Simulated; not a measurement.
# InSe (model structure): what the settings do to the optical spectrum, part 2 of 2

How far do the settings move the optical read-outs of InSe (model structure)? The cell was made here by substitution or stacking, whether or not such a phase is known.

DFT, PBE, plane-wave PAW, default files, scalar-relativistic, independent-particle optical response without local fields.

So far: The structure; Relaxation; Spectrum; Uniaxial strain, x +4.0 %; Settings drawn wide.

## (6) Another setting tried

In this try the input is made faulty on purpose, to show what that does.

Contents of input.yaml:

```yaml
crystal:
  lattice:
    - [7.0741549538, 0.0, 0.0]
    - [3.5370774769, 2.0421326334, 0.0]
    - [0.0, 0.0, 20.37]
  atoms:
    - { symbol: In, position: [0.6666666667, 0.0, 0.4306633401] }
    - { symbol: In, position: [0.6666666667, 0.0, 0.5693366599] }
    - { symbol: Se, position: [0.0, 0.0, 0.3680777748] }
    - { symbol: Se, position: [0.0, 0.0, 0.6319222252] }
kpoints:
  mp_grid: { grid: [13, 13, 1] }
scf:
  occupations: { method: fixed }
  max_iter: 2
  convergence: { accept_max_iter: true }
hamiltonian:
  xc: pbe
  pseudopotentials: { kind: paw }
output:
  optics:
    e_range: [0, 10]
    de: 0.05
    sigma: 0.1
    nscf_kmesh: { grid: [24, 24, 1] }
    bands: { spectra_wanted_up_to: 10 }
```

Launch:

```
> dft run input.yaml --threads 4 --pin off --max-ram 8192MiB --backend cpu --events-out ev --progress --plain --runs-dir out
```

Numbers of over 12 decimals in the logs are rounded to 6 here.

The program printed:

```text
Warning: scf.convergence.dr2_threshold = 1e-7 eV is looser than 1e-11 eV, the default for `output.optics` on PAW and all-electron files, and scf.convergence.accept_max_iter lets an SCF close with it unmet: empty levels that such a close leaves unsettled move lines of the spectra; remove scf.convergence.accept_max_iter, and set scf.convergence.dr2_threshold to the tightest value that every SCF of the run reaches
settings of this run that can trade accuracy for cost: scf.convergence.accept_max_iter: true. Do not mix this run's numbers with those of runs without the same settings; the input reference describes each key
Engine: dft, x86_64-unknown-linux-gnu
Pseudopotentials: kind: paw
Pseudopotential: In, paw, valence charge 13, recommended cutoff 420 eV (normal), In.paw
Pseudopotential: Se, paw, valence charge 16, recommended cutoff 420 eV (normal), Se.paw
Functional definition: PBE
  parameter kappa = 0.804
  parameter beta = 0.066725
  exchange = pbe_x(kappa = kappa, mu = beta*pi^2/3)
  correlation = pbe_c(beta = beta)
Crystal: 4 atoms, lattice volume = 294.272 Å³
Basis set: ecut = 420 eV, 5733 PW (Γ)
Bands: 35, of which v1, the nominal top of the filled ones, is band 29 counted from 1 (28 counted from 0)
Symmetry: 12 space group operations
Space group: P-6m2 (ITA 187), of the structure as read, at distance tolerance 6.7e-5 Å
k-points: 21 of 169 (time reversal used)
Non-local potential: In, projectors of the file, l = 0: 2, l = 1: 2, l = 2: 2, l = 3: 2
Non-local potential: Se, projectors of the file, l = 0: 2, l = 1: 2, l = 2: 3, l = 3: 1
PAW form: soft (Blöchl's): semilocal exchange-correlation on the pseudo side does not see the compensation charge
PAW one-centre angular grid: In, 590 points (default); XC on 64 Gauss nodes
PAW one-centre angular grid: Se, 590 points (default); XC on 64 Gauss nodes
Initial density: superposition of atomic densities (neutral atoms: chi_scale 0, normalization atom), corrected by the library's trained network
Initial wavefunctions: pseudopotential atomic-orbital guess
Functional: x = pbe(κ = 0.804, μ = 0.219515), c = pbe(β = 0.066725)
SCF iter   1: F=—  HF=-22135.941708 eV  |F-HF|=—  |Δ(HF+E_count)|=         —  Δρ=1.38e-3  dr2=1.09e-2  ethr=1.77e-3  ⟨swp⟩=10.9  Hψ=7743  notcnv=0
preconditioner: auto → Resta (q_TF=auto, 2.081 Å⁻¹)  ε∞=1.9  [insulator: Δε(μ)=1.400 eV  Ē_g=13.734 eV  n_scr=54 (ndim 8)  ℏωp=13.3 eV  f_vac=0.585  ε∞_Penn≈1.9  vacuum switching on, ρ_ref=1.4e-2 e/Å³]
SCF iter   2: F=-22135.938613 eV  HF=-22135.940433 eV  |F-HF|=1.82e-3  |Δ(HF+E_count)|=   1.27e-3  Δρ=5.59e-4  dr2=2.68e-3  ethr=1.89e-5  ⟨swp⟩=6.5  Hψ=4173  notcnv=0
stopped at the declared iteration budget: scf.max_iter = 2 spent with dr2 = 2.7e-3 eV against the standard gate 1.0e-7 eV (scf.convergence.accept_max_iter; the run is reported unconverged — every observable carries the unconverged density's error)
SCF 1 stopped at its iteration budget after 2 iterations (unconverged): F = -22135.938613 eV  dr2 = 2.68e-3
  greatest PAW one-centre occupation: 1.000 electrons in one spin orbital (limit 2), on the Se atom at site 3 (counted from 0), in its partial waves of l = 2
NSCF: frozen V_eff on 61 k-points
NSCF: frozen V_eff on 1 k-points
[...]
output.optics: what the bands over the 63 summed would add to eps1, eps2 and the energy-loss function is held between a lower and an upper bound (9 Lanczos steps). eps1, eps2 and their loss function (loss_summed_bands) are given on every row as the summed bands alone make them. Along an axis, on a row where the two bounds hold the loss function to about 1 % of the greater of itself and 0.5 % of |1/eps|, its cell (loss_completed) is given, with the completed eps1 and eps2 that it is formed of (a cell that is left empty reads nan in the table and null in the record). The two bounds hold it so along every axis on all 201 rows up to 10.000 eV. [rest of the remark cut]
SCF stopped at the declared iteration budget after 2 iterations (unconverged)
Free energy (F): -22135.938613 eV
Harris-Foulkes:  -22135.940433 eV  (|F-HF|=1.82e-3)
Internal energy: -22135.938613 eV  (E = F + TS)
E sigma→0 (E₀):  -22135.938613 eV
Fermi energy:    -0.943526 eV
--- Per-component energies (eV) ---
  E_band       = -1344.656686
  E_kinetic    = 720.638436
  E_local      = -35253.177873  (includes V_loc(G=0)·N_el)
  E_nonlocal   = -457.542752
  E_hartree    = 17101.326693
  E_xc         = -637.655649
  E_vxc        = -393.012300  (∫ρ·V_xc dr)
  E_paw        = -12132.418169  (= ΣΔE_a)
  E_vpaw       = -169.429818  (= ΣTr[D̂ρ^β])
  E_aug_tail   = -0.001155  (compensation charges beyond the density's cutoff)
  E_ewald      = 8522.891857
  E_smearing   = -0.000000  (= −TS)
  E_closure    = 0.000000  (closes the sum)
  Σ components = -22135.938613   (vs F -22135.938613, Δ=0.00e0)
--- Band table (eV; the first three rows and the last of 21) ---
  k-point 0: bands = [... 25 lower, -1.5359, -1.4642, -1.4642, -1.0159, 0.4586, 1.6818, 3.9479, 3.9479, ... 2 higher]
  k-point 1: bands = [... 25 lower, -2.1831, -1.7599, -1.6604, -0.9435, 1.1832, 2.4582, 3.1678, 4.0920, ... 2 higher]
  k-point 2: bands = [... 25 lower, -2.6088, -2.4357, -2.2476, -1.0434, 1.8572, 2.3985, 3.2722, 4.0861, ... 2 higher]
  k-point 20: bands = [... 25 lower, -2.6634, -2.2473, -2.1025, -1.2030, 1.5660, 1.6054, 3.6073, 3.7926, ... 2 higher]
settings of this run that can trade accuracy for cost: scf.convergence.accept_max_iter: true. Do not mix this run's numbers with those of runs without the same settings; the input reference describes each key
```

It took 83 s on 4 threads of Intel Xeon Platinum 8259CL at 2.50GHz (Skylake/Cascade Lake), shared host; peak memory 1.9 GiB.

The run stopped without converging, so none of its numbers is a property of the system.

The fault put into the input: a ground state stopped after two or three iterations (scf.convergence = {"accept_max_iter": true}).

The cure is to go back to the base run's input.

## (7) Biaxial strain, x +4.0 %, y +4.0 %

How does the response follow a deformation of the cell?

input.yaml, the sections that differ from step 6:

```yaml
crystal:
  lattice:
    - [7.3571211519, 0.0, 0.0]
    - [3.678560576, 2.1238179388, 0.0]
    - [0.0, 0.0, 20.37]
  atoms:
    - { symbol: In, position: [0.6666666667, 0.0, 0.4306633401] }
    - { symbol: In, position: [0.6666666667, 0.0, 0.5693366599] }
    - { symbol: Se, position: [0.0, 0.0, 0.3680777748] }
    - { symbol: Se, position: [0.0, 0.0, 0.6319222252] }
kpoints:
  mp_grid: { grid: [12, 12, 1] }
scf:
  occupations: { method: fixed }
# hamiltonian, output: as in step 6
```

The program printed:

```text
[...]
Crystal: 4 atoms, lattice volume = 318.285 Å³
Basis set: ecut = 420 eV, 6195 PW (Γ)
Bands: 35, of which v1, the nominal top of the filled ones, is band 29 counted from 1 (28 counted from 0)
[...]
k-points: 19 of 144 (time reversal used)
[...]
SCF 1 converged in 9 iterations: F = -22135.815656 eV  dr2 = 8.47e-12
[...]
SCF converged after 9 iterations
Free energy (F): -22135.815656 eV
[...]
Fermi energy:    -1.289308 eV
[...]
(head of the table of spectra)
# eps_inf(xx yy zz) = 4.277420 4.277420 4.477575
# eps_inf_bands = all
# eps_inf_summed_bands(xx yy zz) = 4.214808 4.214808 4.413619
# eps_inf_completed(xx yy zz) = 4.277420 4.277420 4.477575
# k_sum = mesh_cells
# eps2_relative_error = 0.0072
# eps_inf_relative_error = 0.0037
# f_sum_n_eff(xx yy zz) = 20.171684 20.171684 20.079261 of n_electrons = 58.000000
# f_sum_n_eff_momentum_only(xx yy zz) = 17.386435 17.386435 17.238563
# n_bands = 64
# n_bands_set_by = photon_energy
# valid_up_to_ev = 14.688940
# evaluated_top_ev = 63.250000
# all_electron_strengths = true
# band_completion = completed
# lanczos_steps = 10
# wanted_up_to_ev = 10.000000
# change_inside_cells = 0.0003 (estimated)
```

Elapsed: 99 s, on 4 threads; peak memory 2 GiB; 6.2 min of CPU time.

Read-outs, printed or worked out from the files:

```
static polarisability along x                         : 5.313 Å
onset (0.5 % absorbance, or the direct gap if higher) : 1.580 eV
strongest absorbance peak                             : 3.763 eV
peak absorbance                                       : 27.36 %
least direct gap on the mesh                          : 1.065 eV
bands summed                                          : 64
spectra valid up to                                   : 14.69 eV
program's estimate of the k-sum error in Im epsilon   : 0.72 %
electrons in the f-sum                                : 20.17
```

The atoms keep their fractional positions in the strained cell; they aren't relaxed.

The absorbance of the free sheet has structure finer than the step of the table below, so its rows give means over 0.5 eV, whole bins alone (the curve runs from 0 to 10 eV). Peaks (eV: height): base run 4.20: 24.9, 5.05: 16.7, 6.10: 21.4, 8.95: 9.56; biaxial strain, x +4.0 %, y +4.0 % 3.35: 22.7, 3.75: 27.3, 5.90: 19.8.

The runs together. Table of absorbance of the free sheet by photon energy; means over each step:

| photon energy (eV) | base run (%) | biaxial strain, x +4.0 %, y +4.0 % (%) |
| --- | --- | --- |
| 1.0 | 0 | 0 |
| 1.5 | 0.00122 | 0.598 |
| 2.0 | 1.80 | 2.77 |
| 2.5 | 2.72 | 3.44 |
| 3.0 | 6.99 | 9.66 |
| 3.5 | 16.7 | 21.3 |
| 4.0 | 23.7 | 19.0 |
| 4.5 | 17.2 | 14.2 |
| 5.0 | 14.4 | 13.5 |
| 5.5 | 13.9 | 11.2 |
| 6.0 | 18.5 | 16.9 |
| 6.5 | 15.5 | 12.2 |
| 7.0 | 10.6 | 8.86 |
| 7.5 | 8.50 | 7.55 |
| 8.0 | 8.30 | 6.98 |
| 8.5 | 5.77 | 5.64 |
| 9.0 | 7.70 | 7.32 |
| 9.5 | 7.59 | 6.63 |

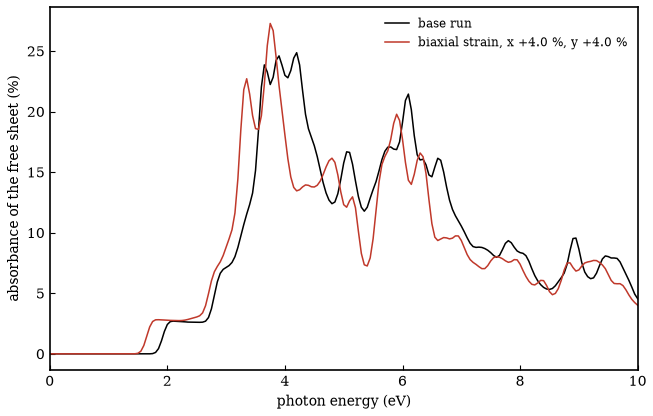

Absorbance of the free sheet, plotted against photon energy.

The static polarisability goes from 5.10 to 5.31 Å, the least direct gap goes from 1.47 to 1.06 eV, the onset goes from 1.86 to 1.58 eV and the strongest peak goes from 4.19 to 3.76 eV, at about the same cost.

## (8) Scissors of 0.5 eV

A scissors shift moves all empty bands up rigidly, as a cheap stand-in for the quasiparticle correction.

input.yaml: that of step 7 with these lines changed.

```diff
@@ -2,4 +2,4 @@
   lattice:
-    - [7.3571211519, 0.0, 0.0]
-    - [3.678560576, 2.1238179388, 0.0]
+    - [7.0741549538, 0.0, 0.0]
+    - [3.5370774769, 2.0421326334, 0.0]
     - [0.0, 0.0, 20.37]
@@ -11,3 +11,3 @@
 kpoints:
-  mp_grid: { grid: [12, 12, 1] }
+  mp_grid: { grid: [13, 13, 1] }
 scf:
@@ -22,2 +22,3 @@
     sigma: 0.1
+    scissors: 0.5
     nscf_kmesh: { grid: [24, 24, 1] }
```

The program printed:

```text
[...]
Crystal: 4 atoms, lattice volume = 294.272 Å³
Basis set: ecut = 420 eV, 5733 PW (Γ)
Bands: 35, of which v1, the nominal top of the filled ones, is band 29 counted from 1 (28 counted from 0)
[...]
k-points: 21 of 169 (time reversal used)
[...]
SCF 1 converged in 9 iterations: F = -22135.940326 eV  dr2 = 9.64e-12
[...]
SCF converged after 9 iterations
Free energy (F): -22135.940326 eV
[...]
Fermi energy:    -0.955751 eV
[...]
(head of the table of spectra)
# eps_inf(xx yy zz) = 3.815253 3.815253 3.816973
# eps_inf_bands = all
# eps_inf_summed_bands(xx yy zz) = 3.747038 3.747038 3.745904
# eps_inf_completed(xx yy zz) = 3.815253 3.815253 3.816973
# k_sum = mesh_cells
# eps2_relative_error = 0.0076
# eps_inf_relative_error = 0.0039
# f_sum_n_eff(xx yy zz) = 20.057926 20.057926 19.874268 of n_electrons = 58.000000
# f_sum_n_eff_momentum_only(xx yy zz) = 17.249036 17.249036 16.984262
# n_bands = 60
# n_bands_set_by = photon_energy
# valid_up_to_ev = 14.813639
# evaluated_top_ev = 63.650000
# all_electron_strengths = true
# band_completion = completed
# lanczos_steps = 9
# wanted_up_to_ev = 10.000000
# change_inside_cells = 0.0003 (estimated)
```

The job ended after 85 s (4 threads; peak memory 1.9 GiB).

Read-outs, printed or worked out from the files:

* static polarisability along x: 4.564 Å
* onset (0.5 % absorbance, or the direct gap if higher): 2.344 eV
* strongest absorbance peak: 4.689 eV
* peak absorbance: 26.92 %
* least direct gap on the mesh: 1.970 eV
* bands summed: 60
* spectra valid up to: 14.81 eV
* program's estimate of the k-sum error in Im epsilon: 0.76 %
* electrons in the f-sum: 20.06

The absorbance of the free sheet has structure finer than the step of the table below, so its rows give means over 0.5 eV, whole bins alone (the curve runs from 0 to 10 eV). Peaks (eV: height): base run 4.20: 24.9, 5.05: 16.7, 6.10: 21.4, 8.95: 9.56; scissors of 0.5 eV 4.70: 26.9, 5.55: 18.0, 6.60: 22.7, 9.45: 10.0.

The runs together. The absorbance of the free sheet by photon energy; means over each step:

| photon energy (eV) | base run (%) | scissors of 0.5 eV (%) |
| --- | --- | --- |
| 1.5 | 0.00122 | 0 |
| 2.0 | 1.80 | 0.00157 |
| 2.5 | 2.72 | 2.21 |
| 3.0 | 6.99 | 3.24 |
| 3.5 | 16.7 | 8.03 |
| 4.0 | 23.7 | 18.4 |
| 4.5 | 17.2 | 25.8 |
| 5.0 | 14.4 | 18.7 |
| 5.5 | 13.9 | 15.6 |
| 6.0 | 18.5 | 15.0 |
| 6.5 | 15.5 | 19.7 |
| 7.0 | 10.6 | 16.4 |
| 7.5 | 8.50 | 11.3 |
| 8.0 | 8.30 | 9.01 |
| 8.5 | 5.77 | 8.77 |
| 9.0 | 7.70 | 6.09 |
| 9.5 | 7.59 | 8.09 |

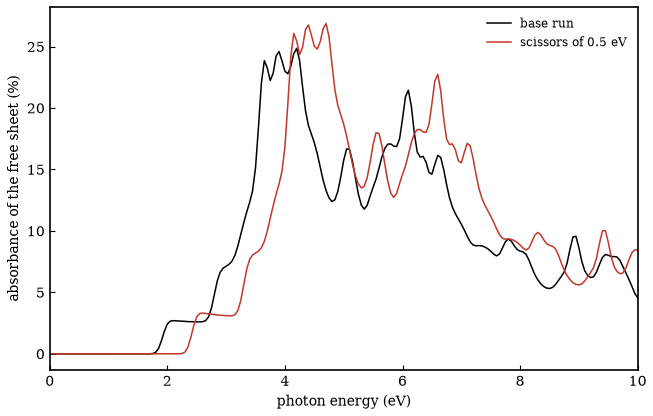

Absorbance of the free sheet against photon energy.

The static polarisability goes from 5.10 to 4.56 Å, the least direct gap goes from 1.47 to 1.97 eV, the onset goes from 1.86 to 2.34 eV and the strongest peak goes from 4.19 to 4.69 eV, at about the same cost.

## (9) Cost and result

Missteps, static runs and runs along another axis are left out of this table.

Times are for 4 threads of Intel Xeon Platinum 8259CL at 2.50GHz (Skylake/Cascade Lake), shared host. Results by setting:

| no. | run | least direct gap on the mesh (eV) | static polarisability along x (Å) | onset (0.5 % absorbance, or the direct gap if higher) (eV) | strongest absorbance peak (eV) | time | memory (GiB) |
| --- | --- | --- | --- | --- | --- | --- | --- |
| 1 | spectrum | 1.470 | 5.099 | 1.855 | 4.190 | 88 s | 1.9 |
| 2 | biaxial strain, x +4.0 %, y +4.0 % | 1.065 | 5.313 | 1.580 | 3.763 | 99 s | 2.0 |
| 3 | scissors of 0.5 eV | 1.970 | 4.564 | 2.344 | 4.689 | 85 s | 1.9 |

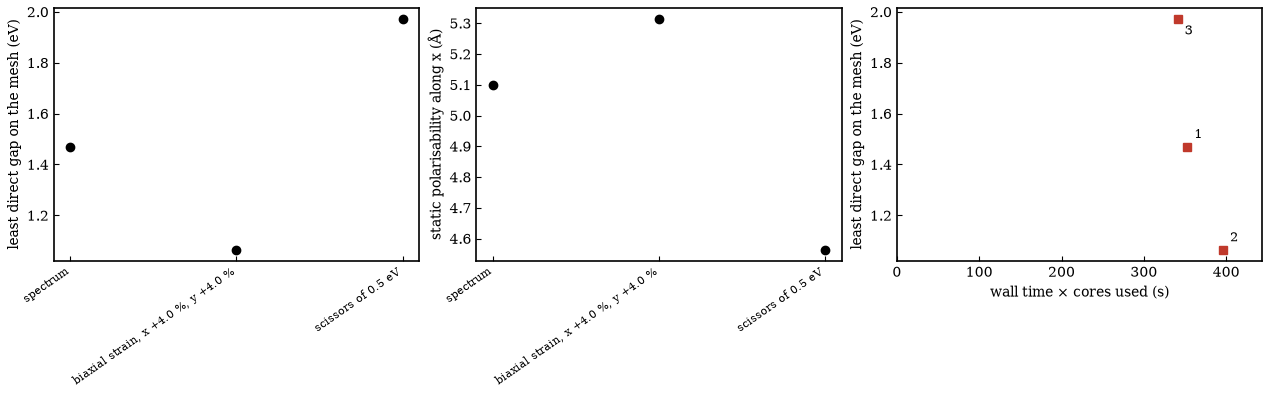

The series as plots; the last panel sets the first result against cost, with the runs numbered as in the table.

## (10) Summary of results

```yaml
static_polarisability_along_x: 5.10 Å
onset_0p5_absorbance_or_the_direct_gap_if_higher: 1.86 eV
strongest_absorbance_peak: 4.19 eV
peak_absorbance: 24.9 %
```

What this shows: The static polarisability, missteps apart, moves most in “scissors of 0.5 eV” (-11 %) and “biaxial strain, x +4.0 %, y +4.0 %” (+4 %). In the base run the highest peak of the absorbance is 24.9 % of normally incident light, at 4.19 eV (E ∥ x, up to 10 eV). Across the runs of step 9 the least direct gap on the mesh runs from 1.06 eV (biaxial strain, x +4.0 %, y +4.0 %) to 1.97 eV (scissors of 0.5 eV). Excitons and phonon-assisted transitions are missing, and so are local fields; PBE gaps are as a rule too small, which pulls the onset down and the polarisability up. In the base run ε includes the program's bounded estimate of what the bands above those summed add. Spin-orbit coupling is left out although heavy atoms are present. In the base run the cell is 20.4 Å high, and the in-plane polarisability is (ε − 1) times that height over 4π; a run in another cell uses its own height. Besides steps told in other documents, this task had 2 steps that the program refused or didn't finish and 1 step that ran out of time; those not told in a step above aren't shown.

[Logs are printed without paths, hosts, clocks, repeated set-up lines and the standing remarks that a program may print on its own settings, such as how far it seeks lower states.]

[Hosts, paths, dates, database ids (printed as entryN), source tags and the programs' standing remarks are cut or masked in the printed files.]
